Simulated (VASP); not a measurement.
# Band structure of HfO₂, by element

HfO₂, cubic, space group Fm3̄m (No. 225); a = 5.020 Å. Calculated in VASP with the PBEsol functional (8 × 8 × 8 k-points). The size of the dots shows how much of each state lies on each element, as shares of the weight projected on atoms.

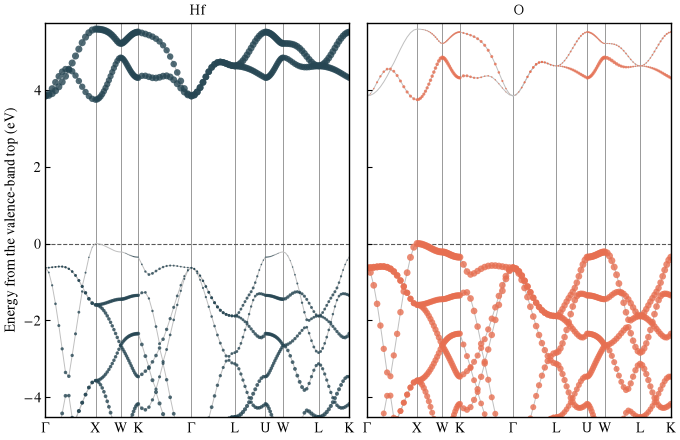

At the valence-band top, at X, nearly all of the weight lies on O. At the conduction-band bottom, at X, 82 % of the weight lies on Hf and 18 % on O. Both band edges lie at X on this path. The smallest gap on the path, 3.75 eV, is a vertical one to within 0.01 eV. Gaps from PBEsol tend to fall short of measured ones, often by a third or more. The run leaves out spin–orbit coupling, which for Hf splits and shifts bands noticeably. Pure HfO₂ takes this form only at high temperature.

Run time: 23 s on 2 MPI ranks of AMD EPYC 9R45 (Zen 5), shared host (VASP, SCF and bands, PBEsol, HfO2, 3 atoms, k-mesh 8×8×8, cutoff 520 eV).
